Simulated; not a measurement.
# Charge state −1 of V_F (site 2) in K3LuF6 (P2_1/c)

Wanted: the geometry of V_F (site 2) at charge −1 in K3LuF6 (P2_1/c), and the states that it brings. We take a cell of 60 host atoms with 1 F taken out.

Program: an electronic-structure code. Level of theory: plane-wave PAW DFT, PBEsol; relaxation and single points of a defect supercell at fixed charge in a uniform background. Results are calculated unless marked as measured.

## 1. The structure

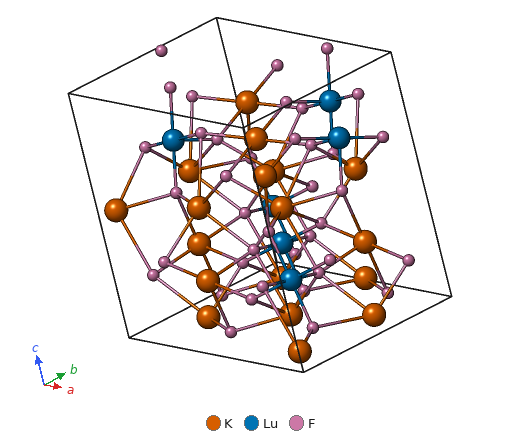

The starting structure, seen slightly off an axis (potassium orange, lutetium blue, fluorine pink). Bonds to atoms that aren't drawn are left out. Some periodic images of atoms are drawn too.

The cell holds 59 atoms: 18 K, 6 Lu and 35 F. Its edges and angles: a = 14.077 Å, b = 9.014 Å, c = 10.807 Å, α = 66.9°, β = 120.1°, γ = 106.3°. It derives from K3LuF6 (space group P2_1/c). Nearest the centre at fractional (0.348, 0.591, 0.222): Lu23 at 2.13 Å, K7 at 2.62 Å, K5 at 2.62 Å, K13 at 2.67 Å, F55 at 2.97 Å, F34 at 2.98 Å, F57 at 3.05 Å, F32 at 3.05 Å. The cell carries charge −1.

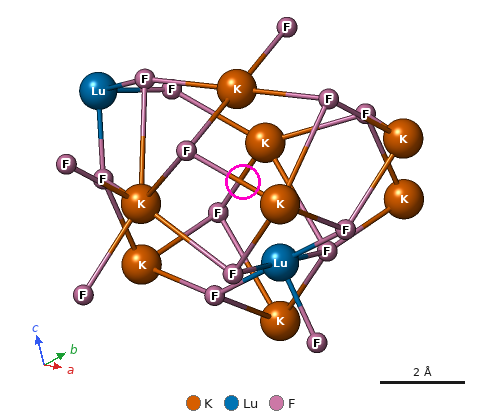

The atoms within 5 Å of the centre. A ring marks the centre wherever it is empty.

Known beforehand: the electronic dielectric constant, (2.05, 2.05, 2.03), and the static one, principal values (6.91, 7.70, 17.26), computed on the host (DFPT, PBEsol).

The cell's shortest repeat is 9.0 Å.

## 2. Geometry, PBEsol

Each atom starts 0.05 Å or so off its site in a random direction. Forces are taken at one point at (¼, ¼, ¼). The cell holds 1 electron more than the neutral one, with a uniform background that keeps it neutral on the whole.

Contents of qm1.relax/input.yaml:

```yaml
crystal:
  lattice:
    - [12.48474563, 6.50322292, -0.01484715]
    - [-6.24237281, 6.50322292, 0.00742358]
    - [-6.10451558, 0.0, 8.91719034]
  atoms:
    - { symbol: K, position: [0.0, 0.5, 0.0] }
    - { symbol: K, position: [0.33333333, 0.16666667, 0.0] }
    - { symbol: K, position: [0.66666667, 0.83333333, 0.0] }
    - { symbol: K, position: [0.16666667, 0.83333333, 0.5] }
    - { symbol: K, position: [0.5, 0.5, 0.5] }
    - { symbol: K, position: [0.83333333, 0.16666667, 0.5] }
    - { symbol: K, position: [0.25926035, 0.79369452, 0.24338091] }
    - { symbol: K, position: [0.59259369, 0.46036118, 0.24338091] }
    - { symbol: K, position: [0.92592702, 0.12702785, 0.24338091] }
    - { symbol: K, position: [0.07407298, 0.87297215, 0.75661909] }
    - { symbol: K, position: [0.40740631, 0.53963882, 0.75661909] }
    - { symbol: K, position: [0.74073965, 0.20630548, 0.75661909] }
    - { symbol: K, position: [0.27604289, 0.27691198, 0.25661909] }
    - { symbol: K, position: [0.60937623, 0.94357864, 0.25661909] }
    - { symbol: K, position: [0.94270956, 0.61024531, 0.25661909] }
    - { symbol: K, position: [0.05729044, 0.38975469, 0.74338091] }
    - { symbol: K, position: [0.39062377, 0.05642136, 0.74338091] }
    - { symbol: K, position: [0.72395711, 0.72308802, 0.74338091] }
    - { symbol: Lu, position: [0.16666667, 0.33333333, 0.5] }
    - { symbol: Lu, position: [0.5, 0.0, 0.5] }
    - { symbol: Lu, position: [0.83333333, 0.66666667, 0.5] }
    - { symbol: Lu, position: [0.0, 0.0, 0.0] }
    - { symbol: Lu, position: [0.33333333, 0.66666667, 0.0] }
    - { symbol: Lu, position: [0.66666667, 0.33333333, 0.0] }
    - { symbol: F, position: [0.17305622, 0.59188997, 0.4246761] }
    - { symbol: F, position: [0.50638956, 0.25855664, 0.4246761] }
    - { symbol: F, position: [0.83972289, 0.92522331, 0.4246761] }
    - { symbol: F, position: [0.16027711, 0.07477669, 0.5753239] }
    - { symbol: F, position: [0.49361044, 0.74144336, 0.5753239] }
    - { symbol: F, position: [0.82694378, 0.40811003, 0.5753239] }
    - { symbol: F, position: [0.17024124, 0.09470495, 0.0753239] }
    - { symbol: F, position: [0.50357457, 0.76137162, 0.0753239] }
    - { symbol: F, position: [0.83690791, 0.42803829, 0.0753239] }
    - { symbol: F, position: [0.16309209, 0.57196171, 0.9246761] }
    - { symbol: F, position: [0.49642543, 0.23862838, 0.9246761] }
    - { symbol: F, position: [0.82975876, 0.90529505, 0.9246761] }
    - { symbol: F, position: [0.11139084, 0.32784885, 0.27833662] }
    - { symbol: F, position: [0.44472417, -0.00548449, 0.27833662] }
    - { symbol: F, position: [0.77805751, 0.66118218, 0.27833662] }
    - { symbol: F, position: [0.22194249, 0.33881782, 0.72166338] }
    - { symbol: F, position: [0.55527583, 1.00548449, 0.72166338] }
    - { symbol: F, position: [0.88860916, 0.67215115, 0.72166338] }
    - { symbol: F, position: [0.01476895, 0.92447074, 0.22166338] }
    - { symbol: F, position: [0.34810228, 0.5911374, 0.22166338] }
    - { symbol: F, position: [0.68143562, 0.25780407, 0.22166338] }
    - { symbol: F, position: [0.31856438, 0.74219593, 0.77833662] }
    - { symbol: F, position: [0.65189772, 0.4088626, 0.77833662] }
    - { symbol: F, position: [0.98523105, 0.07552926, 0.77833662] }
    - { symbol: F, position: [-0.0010735, 0.32239828, 0.45068162] }
    - { symbol: F, position: [0.33225984, 0.98906495, 0.45068162] }
    - { symbol: F, position: [0.66559317, 0.65573161, 0.45068162] }
    - { symbol: F, position: [0.33440683, 0.34426839, 0.54931838] }
    - { symbol: F, position: [0.66774016, 0.01093505, 0.54931838] }
    - { symbol: F, position: [1.0010735, 0.67760172, 0.54931838] }
    - { symbol: F, position: [0.04862335, 0.77270143, 0.04931838] }
    - { symbol: F, position: [0.38195669, 0.4393681, 0.04931838] }
    - { symbol: F, position: [0.71529002, 0.10603476, 0.04931838] }
    - { symbol: F, position: [0.28470998, 0.89396524, 0.95068162] }
    - { symbol: F, position: [0.61804331, 0.5606319, 0.95068162] }
    - { symbol: F, position: [0.95137665, 0.22729857, 0.95068162] }
  supercell: [1, 1, 1]
  defects: [{ vacancy: 43 }]
total_charge: -1
basis:
  ecutwfc: 420
  xc_grid: 2
hamiltonian:
  xc: pbesol
kpoints:
  mp_grid: { grid: [1, 1, 1], shift: [0.25, 0.25, 0.25] }
scf:
  occupations: { method: fixed }
  max_iter: 80
output:
  forces: true
  charged_corrections:
    epsilon: [2.05, 2.05, 2.03]
    static_epsilon: [[8.0, 0.0, -3.17], [0.0, 7.7, 0.0], [-3.17, 0.0, 16.17]]
relax:
  f_tol: 0.02
  max_steps: 80
  random_displacement: { amplitude: 0.05, seed: 4715 }
checkpoint:
  write: "../qm1.relax.run"
  compress: false
  write_wavefunctions: true
  write_every: 100000
```

Launch:

```
dft run input.yaml --threads 4 --pin off --max-ram 7536MiB --backend cpu --events-out ev --progress --plain --runs-dir out
```

Numbers of over 12 decimals in the logs are rounded to 6 here.

Log:

```text
[... repeated set-up lines and file paths are left out, and long positions are rounded to six places ...]
Engine: dft, aarch64-unknown-linux-gnu
Pseudopotentials: kind: paw
Pseudopotential: K, paw, valence charge 9, recommended cutoff 420 eV (normal), K.paw
Pseudopotential: Lu, paw, valence charge 25, recommended cutoff 420 eV (normal), Lu.paw
Pseudopotential: F, paw, valence charge 7, recommended cutoff 420 eV (normal), F.paw
Functional definition: PBEsol
  exchange = pbesol_x
  correlation = pbesol_c
Crystal: 59 atoms, lattice volume = 1085.110 Å³
Basis set: ecut = 420 eV, 21221 PW (Γ), exchange–correlation on 192×128×150 points (8 copies of the dense FFT grid, shifted against one another)
Bands: 338, of which v1, the nominal top of the filled ones, is band 279 counted from 1 (278 counted from 0)
Symmetry: 1 space group operations
k-points: 1
Non-local potential: K, projectors of the file, l = 0: 3, l = 1: 2, l = 2: 2
Non-local potential: Lu, projectors of the file, l = 0: 3, l = 1: 2, l = 2: 2, l = 3: 3
Non-local potential: F, projectors of the file, l = 0: 2, l = 1: 2, l = 2: 1
PAW form: soft (Blöchl's): semilocal exchange-correlation on the pseudo side does not see the compensation charge
PAW frozen core: K, regenerated for the run's functional, and the local potential with it (the file was generated under x = pbe(κ = 0.804, μ = 0.219515), c = pbe(β = 0.066725))
PAW frozen core: Lu, regenerated for the run's functional, and the local potential with it (the file was generated under x = pbe(κ = 0.804, μ = 0.219515), c = pbe(β = 0.066725))
PAW frozen core: F, regenerated for the run's functional, and the local potential with it (the file was generated under x = pbe(κ = 0.804, μ = 0.219515), c = pbe(β = 0.066725))
PAW one-centre angular grid: K, 110 points (default); XC on 64 Gauss nodes
PAW one-centre angular grid: Lu, 590 points (default); XC on 64 Gauss nodes
PAW one-centre angular grid: F, 110 points (default); XC on 64 Gauss nodes
Initial density: superposition of atomic densities (neutral atoms scaled as one to the charged cell's electrons: chi_scale 0, normalization atom), corrected by the library's trained network
Initial wavefunctions: pseudopotential atomic-orbital guess
Functional: x = pbesol(κ = 0.804, μ = 0.123457), c = pbesol(β = 0.046)
SCF iter   1: F=—  HF=-143061.140102 eV  |F-HF|=—  |Δ(HF+E_count)|=         —  Δρ=1.96e-2  dr2=8.13e0  ethr=1.77e-3  ⟨swp⟩=5.0  Hψ=1041  notcnv=0  defer=56
preconditioner: auto → Resta (q_TF=auto, 2.442 Å⁻¹)  ε∞=3.6  [insulator: Δε(μ)=2.248 eV  Ē_g=15.680 eV  n_scr=272 (ndim 8)  ℏωp=25.5 eV  f_vac=0.209  ε∞_Penn≈3.6]
SCF iter   2: F=—  HF=-143059.341960 eV  |F-HF|=—  |Δ(HF+E_count)|=    1.80e0  Δρ=6.64e-3  dr2=2.18e0  ethr=1.46e-3  ⟨swp⟩=2.0  Hψ=525  notcnv=0  defer=57
SCF iter   3: F=—  HF=-143058.822364 eV  |F-HF|=—  |Δ(HF+E_count)|=   5.20e-1  Δρ=3.97e-3  dr2=3.57e-1  ethr=3.90e-4  ⟨swp⟩=3.0  Hψ=435  notcnv=0  defer=57
SCF iter   4: F=—  HF=-143058.746808 eV  |F-HF|=—  |Δ(HF+E_count)|=   7.56e-2  Δρ=1.92e-3  dr2=7.49e-2  ethr=6.39e-5  ⟨swp⟩=3.0  Hψ=654  notcnv=0  defer=57
SCF iter   5: F=—  HF=-143058.737960 eV  |F-HF|=—  |Δ(HF+E_count)|=   8.85e-3  Δρ=9.51e-4  dr2=2.16e-2  ethr=1.34e-5  ⟨swp⟩=3.0  Hψ=565  notcnv=0  defer=57
SCF iter   6: F=—  HF=-143058.734802 eV  |F-HF|=—  |Δ(HF+E_count)|=   3.16e-3  Δρ=4.98e-4  dr2=9.78e-3  ethr=3.86e-6  ⟨swp⟩=2.0  Hψ=417  notcnv=0  defer=57
SCF iter   7: F=—  HF=-143058.733755 eV  |F-HF|=—  |Δ(HF+E_count)|=   1.05e-3  Δρ=1.81e-4  dr2=8.19e-4  ethr=1.75e-6  ⟨swp⟩=2.0  Hψ=559  notcnv=0  defer=57
SCF iter   8: F=—  HF=-143058.733843 eV  |F-HF|=—  |Δ(HF+E_count)|=   8.76e-5  Δρ=1.07e-4  dr2=1.09e-4  ethr=1.47e-7  ⟨swp⟩=2.0  Hψ=559  notcnv=0  defer=57
SCF iter   9: F=—  HF=-143058.733822 eV  |F-HF|=—  |Δ(HF+E_count)|=   2.09e-5  Δρ=3.58e-5  dr2=1.53e-5  ethr=1.94e-8  ⟨swp⟩=3.0  Hψ=580  notcnv=0  defer=57
SCF iter  10: F=-143058.733821 eV  HF=-143058.733823 eV  |F-HF|=2.78e-6  |Δ(HF+E_count)|=   1.53e-6  Δρ=2.70e-5  dr2=7.02e-6  ethr=1.79e-9  ⟨swp⟩=5.0  Hψ=1245  notcnv=0
SCF 1 converged in 10 iterations: F = -143058.733821 eV  dr2 = 7.02e-6
  greatest PAW one-centre occupation: 0.998 electrons in one spin orbital (limit 2), on the Lu atom at site 22 (counted from 0), in its partial waves of l = 0
relax step   1: F+E_penalty+E_count = -143058.73382067 eV  Δ(F+E_penalty+E_count) = +0.000e0 eV  max|allowed force component| = 1.476e0 eV/Å  Δτ_max = 0.0000 Å  (10 SCF iters, dr2 threshold 1.00e-5 eV, accepted)
[... the SCF cycles and remarks between the steps are left out from here to the last step ...]
relax step   2: F+E_penalty+E_count = -143059.28657280 eV  Δ(F+E_penalty+E_count) = -5.528e-1 eV  max|allowed force component| = 4.866e-1 eV/Å  Δτ_max = 0.1917 Å  (7 SCF iters, dr2 threshold 1.00e-4 eV, accepted)
relax step   3: F+E_penalty+E_count = -143059.40833478 eV  Δ(F+E_penalty+E_count) = -1.218e-1 eV  max|allowed force component| = 2.263e-1 eV/Å  Δτ_max = 0.1024 Å  (7 SCF iters, dr2 threshold 1.48e-5 eV, accepted)
relax step   4: F+E_penalty+E_count = -143059.45555027 eV  Δ(F+E_penalty+E_count) = -4.722e-2 eV  max|allowed force component| = 9.033e-2 eV/Å  Δτ_max = 0.2000 Å  (9 SCF iters, dr2 threshold 5.56e-6 eV, accepted)
relax step   5: F+E_penalty+E_count = -143059.46057968 eV  Δ(F+E_penalty+E_count) = -5.029e-3 eV  max|allowed force component| = 1.065e-1 eV/Å  Δτ_max = 0.0959 Å  (8 SCF iters, dr2 threshold 1.30e-6 eV, accepted)
relax step   6: F+E_penalty+E_count = -143059.46881342 eV  Δ(F+E_penalty+E_count) = -8.234e-3 eV  max|allowed force component| = 2.163e-2 eV/Å  Δτ_max = 0.0406 Å  (7 SCF iters, dr2 threshold 1.81e-6 eV, accepted)
SCF iter   1: F=—  HF=-143059.471626 eV  |F-HF|=—  |Δ(HF+E_count)|=         —  Δρ=8.76e-4  dr2=6.44e-3  ethr=9.93e-6  ⟨swp⟩=5.0  Hψ=705  notcnv=0  defer=57
SCF iter   2: F=—  HF=-143059.469595 eV  |F-HF|=—  |Δ(HF+E_count)|=   2.03e-3  Δρ=3.38e-4  dr2=9.06e-4  ethr=1.15e-6  ⟨swp⟩=2.0  Hψ=629  notcnv=0  defer=57
SCF iter   3: F=—  HF=-143059.469294 eV  |F-HF|=—  |Δ(HF+E_count)|=   3.01e-4  Δρ=1.09e-4  dr2=6.79e-5  ethr=1.62e-7  ⟨swp⟩=2.0  Hψ=559  notcnv=0  defer=57
SCF iter   4: F=—  HF=-143059.469429 eV  |F-HF|=—  |Δ(HF+E_count)|=   1.35e-4  Δρ=4.56e-5  dr2=1.41e-5  ethr=1.22e-8  ⟨swp⟩=2.0  Hψ=557  notcnv=0  defer=55
SCF iter   5: F=—  HF=-143059.469424 eV  |F-HF|=—  |Δ(HF+E_count)|=   4.79e-6  Δρ=1.02e-5  dr2=1.66e-6  ethr=2.52e-9  ⟨swp⟩=3.0  Hψ=558  notcnv=0  defer=55
SCF iter   6: F=—  HF=-143059.469424 eV  |F-HF|=—  |Δ(HF+E_count)|=   3.57e-7  Δρ=8.69e-6  dr2=7.78e-7  ethr=2.98e-10  ⟨swp⟩=3.0  Hψ=591  notcnv=0  defer=55
SCF iter   7: F=-143059.469424 eV  HF=-143059.469424 eV  |F-HF|=4.68e-8  |Δ(HF+E_count)|=   2.49e-7  Δρ=2.45e-6  dr2=6.87e-8  ethr=1.79e-11  ⟨swp⟩=4.0  Hψ=1482  notcnv=0
SCF 7 converged in 7 iterations: F = -143059.469424 eV  dr2 = 6.87e-8
relax step   7: F+E_penalty+E_count = -143059.46942402 eV  Δ(F+E_penalty+E_count) = -6.106e-4 eV  max|allowed force component| = 1.597e-2 eV/Å  Δτ_max = 0.0123 Å  (7 SCF iters, accepted)
NSCF: frozen V_eff on 1 k-points
the band table was solved once a step of the walk had ended and its energy, with any forces and stress, was formed, with the checks that follow a solve (1373 applications of the Hamiltonian). They found nothing against the state; [...]
SCF converged after 7 iterations
Free energy (F): -143059.469424 eV
Harris-Foulkes:  -143059.469424 eV  (|F-HF|=4.68e-8)
Internal energy: -143059.469424 eV  (E = F + TS)
E sigma→0 (E₀):  -143059.469424 eV
Fermi energy:    7.469750 eV
--- Per-component energies (eV) ---
  E_band       = -3916.662183
  E_kinetic    = 14329.928466
  E_local      = -87156.467640  (includes V_loc(G=0)·N_el)
  E_nonlocal   = 6332.056562
  E_hartree    = 35695.861857
  E_xc         = -6480.861990
  E_vxc        = -8075.478224  (∫ρ·V_xc dr)
  E_paw        = -64026.001804  (= ΣΔE_a)
  E_vpaw       = -738.499122  (= ΣTr[D̂ρ^β])
  E_aug_tail   = 0.071297  (compensation charges beyond the density's cutoff)
  E_ewald      = -41764.636603
  E_core_change = 10.580431  (= ΣΔE_core)
  E_smearing   = -0.000000  (= −TS)
  E_closure    = 0.000000  (closes the sum)
  E_deformation_potential = -12.785719  (in the stress; not in F)
  Σ components = -143059.469424   (vs F -143059.469424, Δ=0.00e0)
--- Forces (eV/Å), atoms counted from 1 ---
  atom   1  K     -0.00233355    -0.00357290     0.00009406
  atom   2  K      0.00198934     0.00404371    -0.00183599
  [... 2 atoms left out ...]
  atom   5  K      0.00215453     0.00103521     0.00104872
  [... 1 atom left out ...]
  atom   7  K     -0.00631304     0.00054305    -0.00063388
  [... 5 atoms left out ...]
  atom  13  K     -0.00349325    -0.00507407    -0.00032206
  [... 9 atoms left out ...]
  atom  23  Lu     0.01597193     0.00078944    -0.00853822
  [... 2 atoms left out ...]
  atom  26  F      0.00652740    -0.00142623     0.00261495
  [... 5 atoms left out ...]
  atom  32  F     -0.00388344     0.00410633     0.00097187
  [... 1 atom left out ...]
  atom  34  F     -0.00217514    -0.00352301     0.00035537
  [... 16 atoms left out ...]
  atom  51  F      0.00385442    -0.00208584    -0.00106744
  [... 3 atoms left out ...]
  atom  55  F      0.00012690     0.00043073    -0.00017083
  [... 1 atom left out ...]
  atom  57  F     -0.00809367     0.00015916     0.00496200
  [... 2 atoms left out ...]
  max |Σ_I F_I| component: 2.35e-4 eV/Å
--- Charged-cell corrections in eV (Makov–Payne, q = -1.000 e, ε = [[8.000, 0.000, -3.170], [0.000, 7.700, 0.000], [-3.170, 0.000, 16.170]]) ---
  F (periodic)     = -143059.469424  (uncorrected; the corrections below are reported, never added to it)
  E_corr1          = +0.191189  (monopole, q²α_M/2ε̄L, of the cell on which ε is isotropic)
  F Makov-Payne    = -143059.278235  (F + E_corr1; no measured alignment; for a localised charge, not one spread in a band: unchecked)
  no potential alignment in this run, which stands beside a crystal: run the host's input off dft write-host-input, and read the two finished runs by dft place-levels (neither reads a slab, a wire or a sheet, whose cell leaves a vacuum)
--- Band table (eV) ---
  k-point 0: bands = ["-49.6657", "-49.6588", "-49.6272", "-49.6118", [... 330 left out ...] "12.3212", "12.3603", "12.3874", "12.4545"]
--- Relaxed structure (7 steps of the walk, 7 accepted, 0 SCFs on fresh bases) ---
  F+E_penalty+E_count = -143059.46942402 eV   max|allowed force component| = 1.597e-2 eV/Å
  atoms:
    - { symbol: K, position: [0.011064, 0.503904, 0.004512] }
    - { symbol: K, position: [0.331443, 0.166850, -0.000467] }
    [... 2 atoms left out ...]
    - { symbol: K, position: [0.498087, 0.496564, 0.504325] }
    [... 1 atom left out ...]
    - { symbol: K, position: [0.256753, 0.796783, 0.250796] }
    [... 5 atoms left out ...]
    - { symbol: K, position: [0.270827, 0.261891, 0.271143] }
    [... 9 atoms left out ...]
    - { symbol: Lu, position: [0.331069, 0.671046, -0.006889] }
    [... 2 atoms left out ...]
    - { symbol: F, position: [0.526784, 0.253656, 0.452801] }
    [... 5 atoms left out ...]
    - { symbol: F, position: [0.498500, 0.781523, 0.050752] }
    [... 1 atom left out ...]
    - { symbol: F, position: [0.158147, 0.592628, 0.892405] }
    [... 16 atoms left out ...]
    - { symbol: F, position: [0.331863, 0.329947, 0.554876] }
    [... 3 atoms left out ...]
    - { symbol: F, position: [0.386624, 0.458284, 0.018423] }
    [... 1 atom left out ...]
    - { symbol: F, position: [0.285409, 0.908347, 0.924458] }
    [... 2 atoms left out ...]
```

Run time: 2.5 min. Hardware: 4 threads of Arm Neoverse V1, shared host; peak memory 2.3 GiB; 9.5 min of CPU time.

Relaxation path:

| step | energy less that of the first step (eV) | largest force component (eV/Å) |
| --- | --- | --- |
| 1 | 0.0000 | 1.4762 |
| 2 | -0.5528 | 0.4866 |
| 3 | -0.6745 | 0.2263 |
| 4 | -0.7217 | 0.0903 |
| 5 | -0.7268 | 0.1065 |
| 6 | -0.7350 | 0.0216 |
| 7 | -0.7356 | 0.0160 |

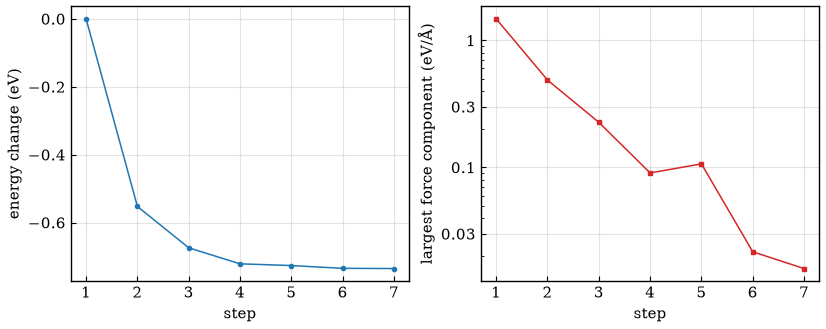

Energy and largest force along the relaxation.

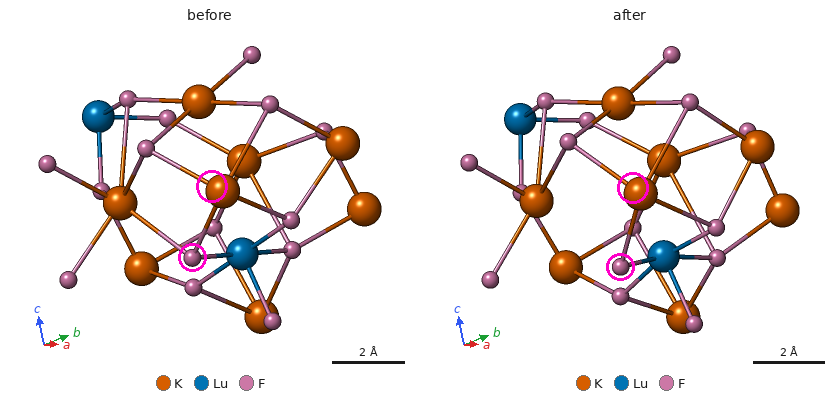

Before and after: the atoms that start within 5 Å of the centre. F55, which moves most, is ringed if it is among them. A ring with no atom in it marks the empty centre.

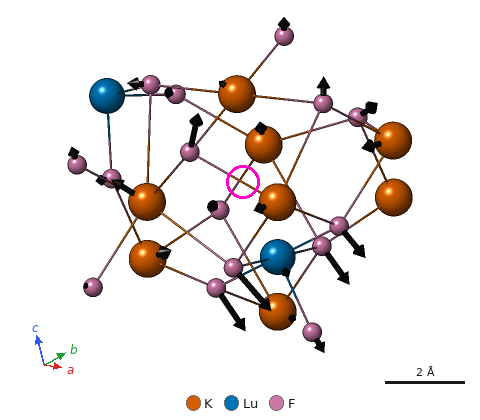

Displacements in the relaxation from the typed sites near the centre, exaggerated, the mean shift taken out; the longest in the cell stands for 0.35 Å. A ring marks the centre wherever it is empty.

The atoms that moved most (Å, from the sites as typed, ahead of the random displacement, the mean shift of all atoms taken out):

```csv
atom,dx,dy,dz,length
F55,0.137,0.156,-0.281,0.349
F34,0.014,0.105,-0.293,0.311
F26,0.121,0.103,0.245,0.292
F57,0.087,0.100,-0.239,0.273
F32,-0.031,0.100,-0.224,0.248
F28,-0.107,-0.110,-0.154,0.218
K13,-0.052,-0.129,0.124,0.187
F38,-0.139,0.120,0.014,0.184
```

The largest force component ends at 0.0160 eV/Å, within the tolerance of 0.02 eV/Å. The energy fell by 0.74 eV, counted from the randomly displaced start.

Neighbours of the ideal centre at the end:

| atom | distance (Å) |
| --- | --- |
| Lu23 | 2.187 |
| K5 | 2.648 |
| K7 | 2.719 |
| K13 | 2.794 |
| F55 | 3.190 |
| F32 | 3.200 |
| F34 | 3.201 |
| F57 | 3.263 |

[end of part 1 of 2]

[Logs are printed without paths, hosts, clocks, repeated set-up lines and the standing remarks that a program may print on its own settings, such as how far it seeks lower states.]

[Hosts, paths, dates, database ids (printed as entryN), source tags and the programs' standing remarks are cut or masked in the printed files.]

[A defect's name tells the site on which it was built; relaxed atoms can leave that site.]

[For some hosts the program warned that the k-mesh of the response run may be too coarse for force constants and the static dielectric constant; such warnings are not shown here.]
